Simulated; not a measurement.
# Infrared and Raman spectrum of SiC from first principles

Moissanite 3C (SiC), cubic, space group F4̄3m (No. 216); a = 4.325 Å. Zone-centre modes computed with LDA by linear response (a plane-wave cutoff of 1116 eV and 12 × 12 × 12 k-points). Each line is drawn with a width of 10 cm⁻¹, chosen for the plot; the lines are those of transverse modes, and the longitudinal ones of polar modes lie higher.

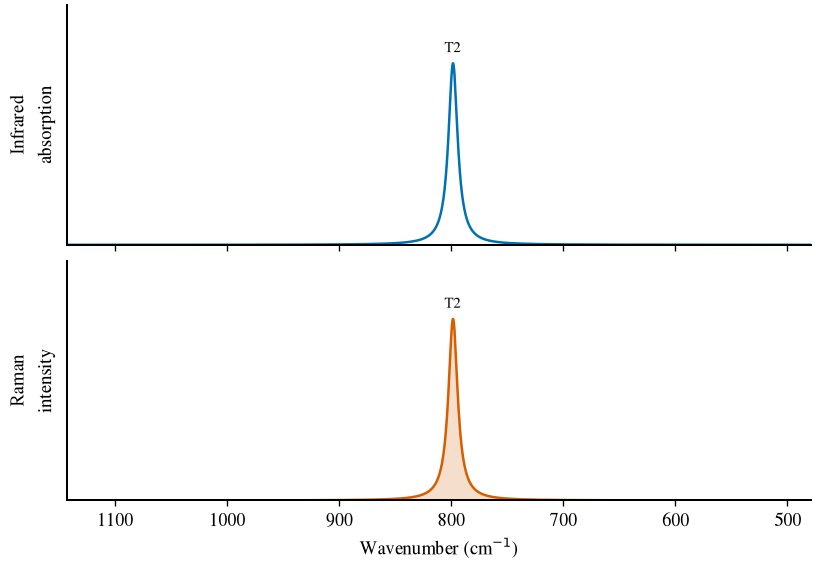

With two atoms in the primitive cell there are 3 optical modes. The two transverse ones lie at 798.3 cm⁻¹; the longitudinal one is lifted by its electric field. The crystal lacks a centre of inversion, which lets a mode appear in both spectra: 798 cm⁻¹. The vibrations raise the dielectric constant from 6.87 (electrons alone) to 10.23. By the Lyddane–Sachs–Teller relation the longitudinal partner of the single infrared mode then lies at 974 cm⁻¹.

Measured cost: 1.7 min on 4 threads of Arm Neoverse N1, shared host (DFPT phonons and Raman tensors, LDA, SiC, 2 atoms, k-mesh 12×12×12, cutoff 1115.7 eV).
